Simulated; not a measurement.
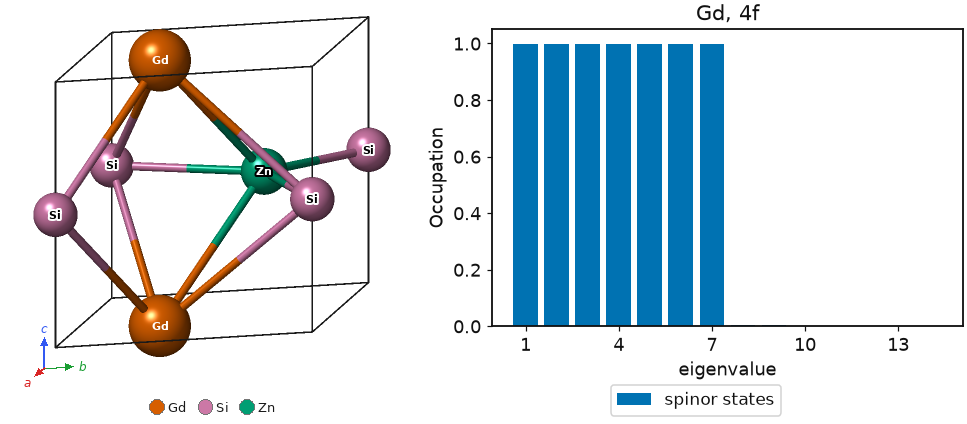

Eigenvalues of the local occupation matrix of the f shell (Löwdin-orthogonalised atomic projectors). The structure is drawn too.

The material is GdZnSi, space group P-6m2 (No. 187), 3 atoms in the cell, GdZnSi type.

Method: DFT PBEsol+U, spin-orbit coupling, plane waves, PAW, Ueff = 6 eV on Gd f, 8×8×8 k mesh, 420 eV cutoff, Gaussian smearing of 0.05 eV.

### How many states of the shell are filled, counting eigenvalues over 0.6?

Counting eigenvalues over 0.6 as filled, Gd has 7 filled f states (f⁷); the eigenvalues sum to 7.0.

The run is magnetic, with a net spin moment of 7.2 μB a cell, so time reversal doesn't pair the spinor levels. Open shells can settle in several states, and this one need not be the lowest.

Time and hardware: a run of the PBEsol+U single point with spin-orbit coupling behind this (3 atoms in its input) took 1.8 min (wall time) on 4 threads of Arm Neoverse V2, with a peak memory of 1.8 GiB. The host was shared with other jobs. The program was a development build.
